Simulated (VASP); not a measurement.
# MnSi: magnetic orders, part 2 of 4

Wanted: the lowest of several collinear orders of MnSi. The start is a cell from a database of measured crystal structures.

VASP 6.6.1, plane waves and PAW; the level of theory is named at each step.

Still holding for the runs below: The magnetic state follows from one typed start and may not be the lowest. The k-mesh is coarse for a metal. A U on the itinerant d states of such a compound is hard to justify; it moves the bands at the Fermi level and favours large moments.

So far: Set-up; Magnetic order, start order fm, signs ++++.

The database entry behind the starting cell differs from later determinations by our own check (0.1 to 0.3 % short, probably kX units), so it need not match the best structure at ambient conditions.

### Step 2. Magnetic order, start order fm, signs ++++ (continued)

Level of this step: SCAN, DFT+U (Mn d 3 eV), spin-polarised, from parallel moments; plane waves and PAW (Mn_pv, Si) (VASP).

Force by atom:

| atom | x (eV/Å) | y (eV/Å) | z (eV/Å) | size |
| --- | --- | --- | --- | --- |
| Mn1 | -0.427 | 0.427 | -0.427 | 0.740 |
| Mn2 | 0.427 | -0.427 | -0.427 | 0.740 |
| Mn3 | -0.427 | -0.427 | 0.427 | 0.740 |
| Mn4 | 0.427 | 0.427 | 0.427 | 0.740 |
| Si5 | 0.052 | -0.052 | 0.052 | 0.090 |
| Si6 | -0.052 | 0.052 | 0.052 | 0.090 |
| Si7 | 0.052 | 0.052 | -0.052 | 0.090 |
| Si8 | -0.052 | -0.052 | -0.052 | 0.090 |

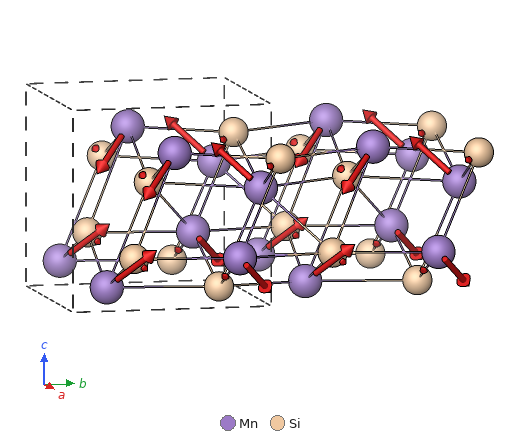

Force as arrows, the longest 0.740 eV/Å. 2×2×1 cells are drawn.

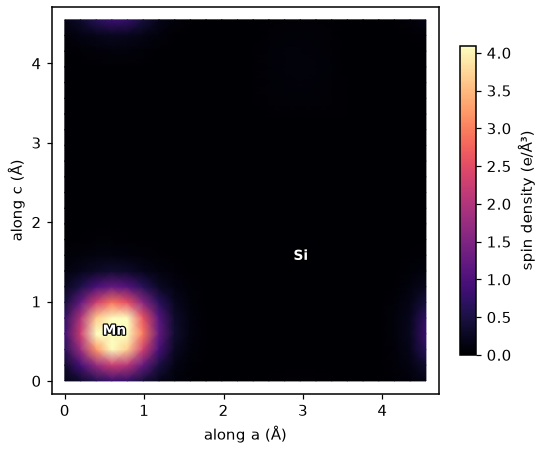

Spin density in the ac plane at fractional y = 0.138, with atoms of Mn and Si within 0.2 Å of it.

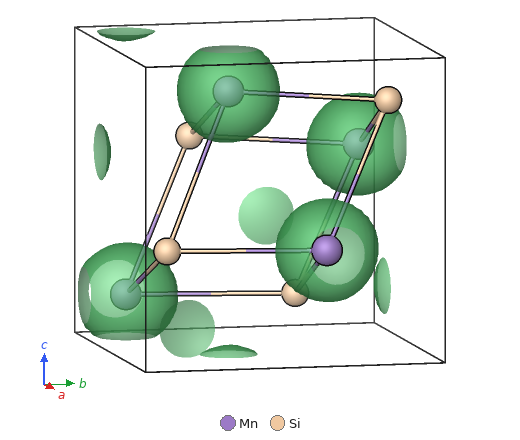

Surface of spin density = 0.36 e/Å³, which holds about 70 % of the integral of its size.

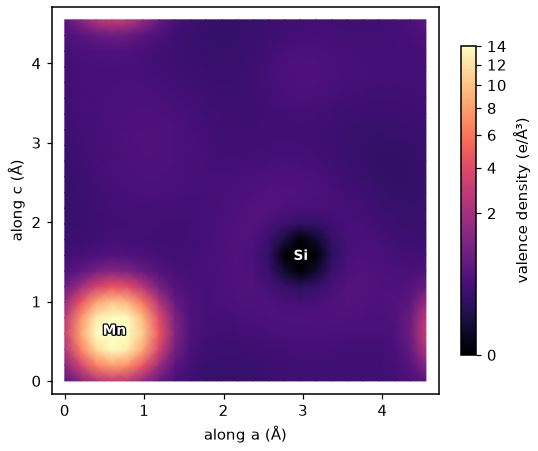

Valence density in the ac plane at fractional y = 0.138, with atoms of Mn and Si within 0.2 Å of it. It is the smooth field of the valence electrons, not physical close to the nuclei. The colour scale is stretched toward low values.

The largest moment at the end is 3.15 μB, and the moments of the cell sum to 10.78 μB.

### Step 3. Magnetic order, start order AFM 1, signs ++--

This step: SCAN, DFT+U (Mn d 3 eV), spin-polarised, from moments of both signs; plane waves and PAW (Mn_pv, Si) (VASP 6.6.1).

Contents of INCAR:

```
SYSTEM = MnSi
PREC = Normal
ENCUT = 350
EDIFF = 1E-06
NELM = 150
ISMEAR = 0
SIGMA = 0.05
LREAL = .FALSE.
ALGO = Normal
METAGGA = SCAN
LASPH = .TRUE.
NBANDS = 48
ISPIN = 2
MAGMOM = 4 4 -4 -4 0 0 0 0
LDAU = .TRUE.
LDAUTYPE = 2
LDAUL = 2 -1
LDAUU = 3 0
LDAUJ = 0 0
LDAUPRINT = 1
LMAXMIX = 4
LORBIT = 11
LWAVE = .FALSE.
LCHARG = .TRUE.
AMIX = 0.2
BMIX = 1E-04
AMIX_MAG = 0.8
BMIX_MAG = 1E-04
```

Contents of POSCAR:

```
MnSi
1.0
    4.5480000000      0.0000000000      0.0000000000
    0.0000000000      4.5480000000      0.0000000000
    0.0000000000      0.0000000000      4.5480000000
Mn Si
4 4
Direct
    0.8620000000      0.6380000000      0.3620000000
    0.6380000000      0.3620000000      0.8620000000
    0.3620000000      0.8620000000      0.6380000000
    0.1380000000      0.1380000000      0.1380000000
    0.1540000000      0.3460000000      0.6540000000
    0.3460000000      0.6540000000      0.1540000000
    0.6540000000      0.1540000000      0.3460000000
    0.8460000000      0.8460000000      0.8460000000
```

Contents of KPOINTS:

```
Automatic mesh
0
Gamma
4 4 4
0 0 0
```

The projector-augmented-wave data sets are Mn_pv and Si (PBE family, release 64).

Command:

```console
$ mpirun -np 1 vasp_std
```

Output:

```text
[banner, memory and clock lines left out]
running    1 mpi-ranks, on    1 nodes
 distrk:  each k-point on    1 cores,    1 groups
 distr:  one band on    1 cores,    1 groups

 POSCAR found type information on POSCAR MnSi
 POSCAR found :  2 types and       8 ions
 [... a notice as in an earlier step ...]

 LDA part: xc-table for (None), standard interpolation
 POSCAR, INCAR and KPOINTS ok, starting setup
 FFT: planning ... GRIDC
 FFT: planning ... GRID_SOFT
 FFT: planning ... GRID
 WAVECAR not read
 entering main loop
       N       E                     dE             d eps       ncg     rms          rms(c)
DAV:   1     0.643486793290E+03    0.64349E+03   -0.29733E+04  5472   0.133E+03
DAV:   2    -0.673411196367E+02   -0.71083E+03   -0.67828E+03  5192   0.441E+02
DAV:   3    -0.117872327448E+03   -0.50531E+02   -0.48958E+02  5784   0.132E+02
DAV:   4    -0.119130754644E+03   -0.12584E+01   -0.12499E+01  6264   0.206E+01
DAV:   5    -0.119153348368E+03   -0.22594E-01   -0.22589E-01  5872   0.306E+00    0.386E+01
DAV:   6    -0.105170594435E+03    0.13983E+02   -0.30448E+01  6152   0.486E+01    0.172E+01
DAV:   7    -0.105505326880E+03   -0.33473E+00   -0.36830E+00  5776   0.103E+01    0.126E+01
DAV:   8    -0.105734740235E+03   -0.22941E+00   -0.97203E-01  6384   0.498E+00    0.848E+00
DAV:   9    -0.105726324891E+03    0.84153E-02   -0.46035E-01  5864   0.442E+00    0.244E+00
DAV:  10    -0.105751948486E+03   -0.25624E-01   -0.10444E-01  5432   0.234E+00    0.103E+00
DAV:  11    -0.105757762461E+03   -0.58140E-02   -0.38069E-02  6536   0.129E+00    0.387E-01
DAV:  12    -0.105759910171E+03   -0.21477E-02   -0.73294E-03  5744   0.509E-01    0.206E-01
DAV:  13    -0.105761030059E+03   -0.11199E-02   -0.23367E-03  6288   0.268E-01    0.122E-01
DAV:  14    -0.105761410283E+03   -0.38022E-03   -0.74034E-04  5856   0.138E-01    0.722E-02
DAV:  15    -0.105761668155E+03   -0.25787E-03   -0.49343E-04  5880   0.128E-01    0.348E-02
DAV:  16    -0.105761736244E+03   -0.68089E-04   -0.80962E-05  5744   0.526E-02    0.241E-02
DAV:  17    -0.105761801364E+03   -0.65121E-04   -0.38738E-05  5936   0.309E-02    0.151E-02
DAV:  18    -0.105761863627E+03   -0.62263E-04   -0.30132E-05  6328   0.283E-02    0.889E-03
DAV:  19    -0.105761893358E+03   -0.29731E-04   -0.97361E-06  5608   0.143E-02    0.467E-03
DAV:  20    -0.105761904814E+03   -0.11456E-04   -0.38235E-06  3840   0.892E-03    0.261E-03
DAV:  21    -0.105761906052E+03   -0.12379E-05   -0.91026E-07  2808   0.478E-03    0.155E-03
DAV:  22    -0.105761905307E+03    0.74493E-06   -0.21208E-07  2640   0.246E-03
   1 F= -.10576191E+03 E0= -.10576004E+03  d E =-.373153E-02  mag=     0.0000
```

Elapsed: 4.5 min, on 1 MPI rank of Intel Xeon Platinum 8259CL at 2.50GHz (Skylake/Cascade Lake), shared host; peak memory 0.22 GiB.

OUTCAR, selected parts (step 3):

```text
 Found     27 irreducible k-points:

   k-points           NKPTS =     27   k-points in BZ     NKDIM =     27   number of bands    NBANDS=     48

   NELECT =      68.0000    total number of electrons

atom =   1  type =  1  l = 2

 onsite density matrix

spin component  1

  0.8307  0.0036 -0.0065 -0.0060  0.0070
  0.0036  0.8283 -0.0031  0.0102 -0.0053
 -0.0065 -0.0031  0.8508 -0.0080 -0.0027
 -0.0060  0.0102 -0.0080  0.8289 -0.0035
  0.0070 -0.0053 -0.0027 -0.0035  0.8477

spin component  2

  0.2348  0.0700  0.0470 -0.0627 -0.0270
  0.0700  0.2234  0.0431  0.0109 -0.0314
  0.0470  0.0431  0.2136  0.0057 -0.0302
 -0.0627  0.0109  0.0057  0.2044 -0.0237
 -0.0270 -0.0314 -0.0302 -0.0237  0.1596

 occupancies and eigenvectors

  o =  0.1156  v =  0.0000  0.0000  0.0000  0.0000  0.0000  0.6099 -0.3063 -0.0592  0.5871  0.4313      0.0000  0.0000  0.0000  0.0000  0.0000  0.0000  0.0000  0.0000  0.0000  0.0000
  o =  0.1439  v =  0.0000  0.0000  0.0000  0.0000  0.0000 -0.2738  0.4185  0.2849 -0.0673  0.8150      0.0000  0.0000  0.0000  0.0000  0.0000  0.0000  0.0000  0.0000  0.0000  0.0000
  o =  0.1765  v =  0.0000  0.0000  0.0000  0.0000  0.0000  0.0822  0.5870 -0.7948  0.1299  0.0147      0.0000  0.0000  0.0000  0.0000  0.0000  0.0000  0.0000  0.0000  0.0000  0.0000
  o =  0.2482  v =  0.0000  0.0000  0.0000  0.0000  0.0000  0.3434 -0.3005 -0.3071 -0.7743  0.3130      0.0000  0.0000  0.0000  0.0000  0.0000  0.0000  0.0000  0.0000  0.0000  0.0000
  o =  0.3514  v =  0.0000  0.0000  0.0000  0.0000  0.0000 -0.6546 -0.5443 -0.4352  0.1853  0.2270      0.0000  0.0000  0.0000  0.0000  0.0000  0.0000  0.0000  0.0000  0.0000  0.0000
  o =  0.8139  v =  0.4636 -0.5764  0.1651  0.6435 -0.1074  0.0000  0.0000  0.0000  0.0000  0.0000      0.0000  0.0000  0.0000  0.0000  0.0000  0.0000  0.0000  0.0000  0.0000  0.0000
  o =  0.8308  v =  0.7058  0.6347  0.3095 -0.0279 -0.0505  0.0000  0.0000  0.0000  0.0000  0.0000      0.0000  0.0000  0.0000  0.0000  0.0000  0.0000  0.0000  0.0000  0.0000  0.0000
  o =  0.8324  v =  0.3901 -0.3688 -0.2708 -0.6250 -0.4979  0.0000  0.0000  0.0000  0.0000  0.0000      0.0000  0.0000  0.0000  0.0000  0.0000  0.0000  0.0000  0.0000  0.0000  0.0000
  o =  0.8529  v =  0.2333 -0.3300  0.2384 -0.3929  0.7909  0.0000  0.0000  0.0000  0.0000  0.0000      0.0000  0.0000  0.0000  0.0000  0.0000  0.0000  0.0000  0.0000  0.0000  0.0000
  o =  0.8563  v = -0.2834 -0.1417  0.8642 -0.2004 -0.3356  0.0000  0.0000  0.0000  0.0000  0.0000      0.0000  0.0000  0.0000  0.0000  0.0000  0.0000  0.0000  0.0000  0.0000  0.0000

atom =   2  type =  1  l = 2

 onsite density matrix

spin component  1

  0.8307 -0.0036 -0.0065  0.0060  0.0070
 -0.0036  0.8283  0.0031  0.0102  0.0053
 -0.0065  0.0031  0.8508  0.0080 -0.0027
  0.0060  0.0102  0.0080  0.8289  0.0035
  0.0070  0.0053 -0.0027  0.0035  0.8477

spin component  2

  0.2348 -0.0700  0.0470  0.0627 -0.0270
 -0.0700  0.2234 -0.0431  0.0109  0.0314
  0.0470 -0.0431  0.2136 -0.0057 -0.0302
  0.0627  0.0109 -0.0057  0.2044  0.0237
 -0.0270  0.0314 -0.0302  0.0237  0.1596

 occupancies and eigenvectors

  o =  0.1156  v =  0.0000  0.0000  0.0000  0.0000  0.0000 -0.6099 -0.3063  0.0592  0.5871 -0.4313      0.0000  0.0000  0.0000  0.0000  0.0000  0.0000  0.0000  0.0000  0.0000  0.0000
  o =  0.1439  v =  0.0000  0.0000  0.0000  0.0000  0.0000  0.2738  0.4185 -0.2849 -0.0673 -0.8150      0.0000  0.0000  0.0000  0.0000  0.0000  0.0000  0.0000  0.0000  0.0000  0.0000
  o =  0.1765  v =  0.0000  0.0000  0.0000  0.0000  0.0000  0.0822 -0.5870 -0.7948 -0.1299  0.0147      0.0000  0.0000  0.0000  0.0000  0.0000  0.0000  0.0000  0.0000  0.0000  0.0000
  o =  0.2482  v =  0.0000  0.0000  0.0000  0.0000  0.0000  0.3434  0.3005 -0.3071  0.7743  0.3130      0.0000  0.0000  0.0000  0.0000  0.0000  0.0000  0.0000  0.0000  0.0000  0.0000
  o =  0.3514  v =  0.0000  0.0000  0.0000  0.0000  0.0000 -0.6546  0.5443 -0.4352 -0.1853  0.2270      0.0000  0.0000  0.0000  0.0000  0.0000  0.0000  0.0000  0.0000  0.0000  0.0000
  o =  0.8139  v =  0.4636  0.5764  0.1651 -0.6435 -0.1074  0.0000  0.0000  0.0000  0.0000  0.0000      0.0000  0.0000  0.0000  0.0000  0.0000  0.0000  0.0000  0.0000  0.0000  0.0000
  o =  0.8308  v =  0.7058 -0.6347  0.3095  0.0279 -0.0505  0.0000  0.0000  0.0000  0.0000  0.0000      0.0000  0.0000  0.0000  0.0000  0.0000  0.0000  0.0000  0.0000  0.0000  0.0000
  o =  0.8324  v =  0.3901  0.3688 -0.2708  0.6250 -0.4979  0.0000  0.0000  0.0000  0.0000  0.0000      0.0000  0.0000  0.0000  0.0000  0.0000  0.0000  0.0000  0.0000  0.0000  0.0000
  o =  0.8529  v =  0.2333  0.3300  0.2384  0.3929  0.7909  0.0000  0.0000  0.0000  0.0000  0.0000      0.0000  0.0000  0.0000  0.0000  0.0000  0.0000  0.0000  0.0000  0.0000  0.0000
  o =  0.8563  v = -0.2834  0.1417  0.8642  0.2004 -0.3356  0.0000  0.0000  0.0000  0.0000  0.0000      0.0000  0.0000  0.0000  0.0000  0.0000  0.0000  0.0000  0.0000  0.0000  0.0000

atom =   3  type =  1  l = 2

 onsite density matrix

spin component  1

  0.2348 -0.0700 -0.0470 -0.0627  0.0270
 -0.0700  0.2234  0.0431 -0.0109 -0.0314
 -0.0470  0.0431  0.2136 -0.0057 -0.0302
 -0.0627 -0.0109 -0.0057  0.2044  0.0237
  0.0270 -0.0314 -0.0302  0.0237  0.1596

spin component  2

  0.8307 -0.0036  0.0065 -0.0060 -0.0070
 -0.0036  0.8283 -0.0031 -0.0102 -0.0053
  0.0065 -0.0031  0.8508  0.0080 -0.0027
[...]
0.0036  0.8283  0.0031 -0.0102  0.0053
  0.0065  0.0031  0.8508 -0.0080 -0.0027
  0.0060 -0.0102 -0.0080  0.8289 -0.0035
 -0.0070  0.0053 -0.0027 -0.0035  0.8477

 occupancies and eigenvectors

  o =  0.1156  v = -0.6099  0.3063 -0.0592  0.5871  0.4313  0.0000  0.0000  0.0000  0.0000  0.0000      0.0000  0.0000  0.0000  0.0000  0.0000  0.0000  0.0000  0.0000  0.0000  0.0000
  o =  0.1439  v =  0.2738 -0.4185  0.2849 -0.0673  0.8150  0.0000  0.0000  0.0000  0.0000  0.0000      0.0000  0.0000  0.0000  0.0000  0.0000  0.0000  0.0000  0.0000  0.0000  0.0000
  o =  0.1765  v = -0.0822 -0.5870 -0.7948  0.1299  0.0147  0.0000  0.0000  0.0000  0.0000  0.0000      0.0000  0.0000  0.0000  0.0000  0.0000  0.0000  0.0000  0.0000  0.0000  0.0000
  o =  0.2482  v =  0.3434 -0.3005  0.3071  0.7743 -0.3130  0.0000  0.0000  0.0000  0.0000  0.0000      0.0000  0.0000  0.0000  0.0000  0.0000  0.0000  0.0000  0.0000  0.0000  0.0000
  o =  0.3514  v = -0.6546 -0.5443  0.4352 -0.1853 -0.2270  0.0000  0.0000  0.0000  0.0000  0.0000      0.0000  0.0000  0.0000  0.0000  0.0000  0.0000  0.0000  0.0000  0.0000  0.0000
  o =  0.8139  v =  0.0000  0.0000  0.0000  0.0000  0.0000 -0.4636  0.5764  0.1651  0.6435 -0.1074      0.0000  0.0000  0.0000  0.0000  0.0000  0.0000  0.0000  0.0000  0.0000  0.0000
  o =  0.8308  v =  0.0000  0.0000  0.0000  0.0000  0.0000 -0.7058 -0.6347  0.3095 -0.0279 -0.0505      0.0000  0.0000  0.0000  0.0000  0.0000  0.0000  0.0000  0.0000  0.0000  0.0000
  o =  0.8324  v =  0.0000  0.0000  0.0000  0.0000  0.0000 -0.3901  0.3688 -0.2708 -0.6250 -0.4979      0.0000  0.0000  0.0000  0.0000  0.0000  0.0000  0.0000  0.0000  0.0000  0.0000
  o =  0.8529  v =  0.0000  0.0000  0.0000  0.0000  0.0000 -0.2333  0.3300  0.2384 -0.3929  0.7909      0.0000  0.0000  0.0000  0.0000  0.0000  0.0000  0.0000  0.0000  0.0000  0.0000
  o =  0.8563  v =  0.0000  0.0000  0.0000  0.0000  0.0000  0.2834  0.1417  0.8642 -0.2004 -0.3356      0.0000  0.0000  0.0000  0.0000  0.0000  0.0000  0.0000  0.0000  0.0000  0.0000

 E-fermi :  11.3553

 spin component 1
 k-point     1 :       0.0000    0.0000    0.0000
  band No.  band energies     occupation
    ...
     31       9.6783      1.00000
     32      10.5355      1.00000
     33      10.8000      1.00000
     34      10.9937      1.00000
     35      11.0293      1.00000
     36      11.9826      0.00000
     37      12.7587      0.00000
     38      13.7696      0.00000
     39      13.8104      0.00000
     40      14.5572      0.00000
    ...

 k-point     2 :       0.2500    0.0000    0.0000
  band No.  band energies     occupation
    ...
     30       9.0297      1.00000
     31       9.4464      1.00000
     32       9.8844      1.00000
     33      10.6253      1.00000
     34      11.1630      1.00000
     35      11.5420      0.00000
     36      12.0368      0.00000
     37      12.3926      0.00000
     38      13.7958      0.00000
     39      14.3191      0.00000
    ...

 k-point     3 :       0.0000    0.2500    0.0000
  band No.  band energies     occupation
    ...
     30       9.2552      1.00000
     31       9.4730      1.00000
     32       9.6990      1.00000
     33      10.8819      1.00000
     34      10.9464      1.00000
     35      11.4311      0.01597
     36      12.1043      0.00000
     37      12.6913      0.00000
     38      13.8465      0.00000
     39      14.1625      0.00000
    ...

 k-point     4 :       0.0000    0.0000    0.2500
  band No.  band energies     occupation
    ...
     31       9.7716      1.00000
     32       9.9141      1.00000
     33      10.3716      1.00000
     34      10.5804      1.00000
     35      11.2760      0.98749
     36      12.9524      0.00000
     37      13.0204      0.00000
     38      13.2035      0.00000
     39      13.4885      0.00000
     40      14.6927      0.00000
    ...

  Total       15.3005343     12.9390644     11.3488824      0.0000000      0.0000000      0.0000000
  in kB      260.5888386    220.3698065    193.2868501      0.0000000      0.0000000      0.0000000
  external PRESSURE =     224.7484984 kB  Pullay stress =       0.0000000 kB

 POSITION                                       TOTAL-FORCE (eV/Angst)
 -----------------------------------------------------------------------------------
      3.92038      2.90162      1.64638        -0.469166     -0.030313      0.002678
      2.90162      1.64638      3.92038         0.469166      0.030313      0.002678
      1.64638      3.92038      2.90162        -0.469166      0.030313     -0.002678
      0.62762      0.62762      0.62762         0.469166     -0.030313     -0.002678
      0.70039      1.57361      2.97439        -0.251391     -0.285435     -0.038808
      1.57361      2.97439      0.70039         0.251391      0.285435     -0.038808
      2.97439      0.70039      1.57361        -0.251391      0.285435      0.038808
      3.84761      3.84761      3.84761         0.251391     -0.285435      0.038808
 -----------------------------------------------------------------------------------
    total drift:                                0.000026     -0.000011      0.000000

  FREE ENERGIE OF THE ION-ELECTRON SYSTEM (eV)
  ---------------------------------------------------
  free  energy   TOTEN  =      -105.7619053072 eV

  energy  without entropy=     -105.7581737728  energy(sigma->0) =     -105.76003954

 total charge
# of ion       s       p       d       tot
------------------------------------------
    1        0.376   6.404   5.189  11.969
    2        0.376   6.404   5.189  11.969
    3        0.376   6.404   5.189  11.969
    4        0.376   6.404   5.189  11.969
    5        0.774   0.930   0.000   1.703
    6        0.774   0.930   0.000   1.703
    7        0.774   0.930   0.000   1.703
    8        0.774   0.930   0.000   1.703
--------------------------------------------------
tot          4.599  29.335  20.756  54.689

 magnetization (x)
# of ion       s       p       d       tot
------------------------------------------
    1        0.039   0.048   3.146   3.233
    2        0.039   0.048   3.146   3.233
    3       -0.039  -0.048  -3.146  -3.233
    4       -0.039  -0.048  -3.146  -3.233
    5       -0.003   0.023   0.000   0.020
    6       -0.003   0.023   0.000   0.020
    7        0.003  -0.023   0.000  -0.020
    8        0.003  -0.023   0.000  -0.020
--------------------------------------------------
tot          0.000   0.000   0.000   0.000

[... 7 parts as in an earlier step ...]

[... 5 further parts left out ...]
```

This step gave:

```yaml
electronic_cycles: 22
free_energy_toten: -105.7619 eV
energy_at_zero_smearing: -105.7600 eV
fermi_energy: 11.36 eV
```

Spin moment in the PAW sphere by atom:

| atom | spin moment in the PAW sphere (μB) |
| --- | --- |
| Mn1 | 3.23 |
| Mn2 | 3.23 |
| Mn3 | -3.23 |
| Mn4 | -3.23 |
| Si5 | 0.02 |
| Si6 | 0.02 |
| Si7 | -0.02 |
| Si8 | -0.02 |

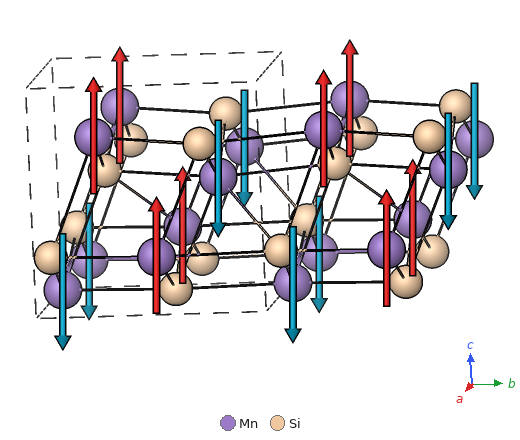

Spin moment in the PAW sphere as arrows, the longest 3.23 μB. Up and down stand for the sign. Arrows give size and sign along the axis of quantisation, drawn up and down the page. The two directions have two colours. 2×2×1 cells are drawn.

Force by atom:

| atom | x (eV/Å) | y (eV/Å) | z (eV/Å) | size |
| --- | --- | --- | --- | --- |
| Mn1 | -0.469 | -0.030 | 0.003 | 0.470 |
| Mn2 | 0.469 | 0.030 | 0.003 | 0.470 |
| Mn3 | -0.469 | 0.030 | -0.003 | 0.470 |
| Mn4 | 0.469 | -0.030 | -0.003 | 0.470 |
| Si5 | -0.251 | -0.285 | -0.039 | 0.382 |
| Si6 | 0.251 | 0.285 | -0.039 | 0.382 |
| Si7 | -0.251 | 0.285 | 0.039 | 0.382 |
| Si8 | 0.251 | -0.285 | 0.039 | 0.382 |

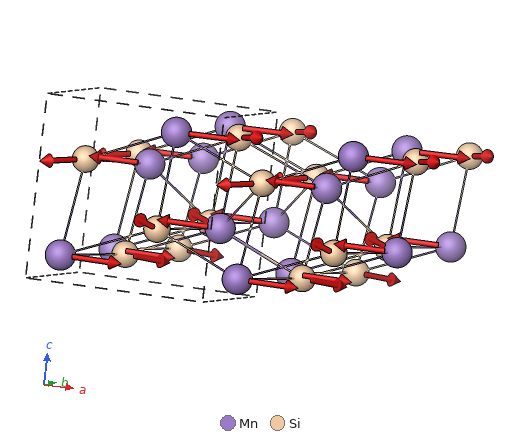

Force as arrows, the longest 0.470 eV/Å. 2×2×1 cells are drawn.

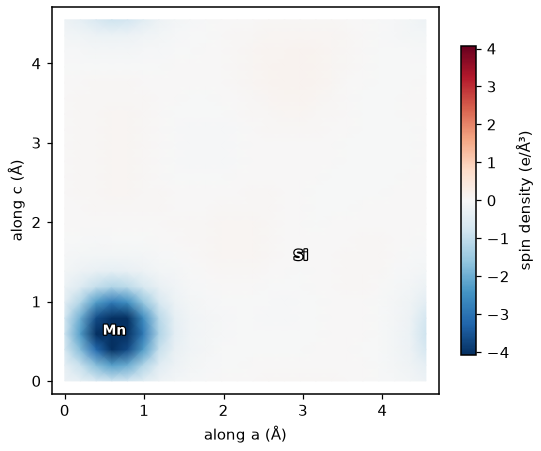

Spin density in the ac plane at fractional y = 0.138, with atoms of Mn and Si within 0.2 Å of it.

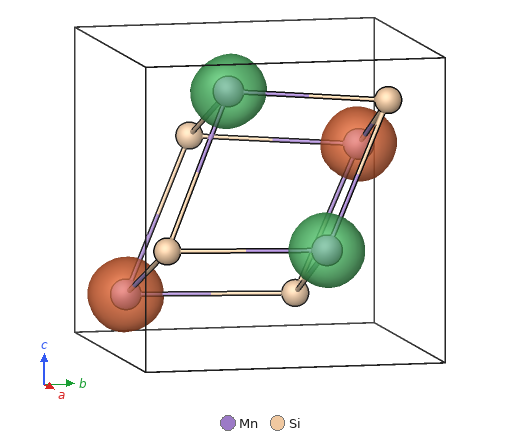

Surfaces of spin density = ±1.3 e/Å³, which hold about 50 % of the integral of its size. The two colours are the two signs.

(Continued in part 3 of 4.)

[Lines on the potential files, build, host, timing and source positions are cut from VASP's logs without a mark.]

[Logs are printed without paths, hosts, clocks, repeated set-up lines and the standing remarks that a program may print on its own settings, such as how far it seeks lower states.]

[Hosts, paths, dates, database ids (printed as entryN), source tags and the programs' standing remarks are cut or masked in the printed files.]

[Runs that stopped without an error message from VASP are left out.]

[In band tables of VASP the shares of atoms and orbitals are scaled to a sum of 1 inside the atoms' spheres.]
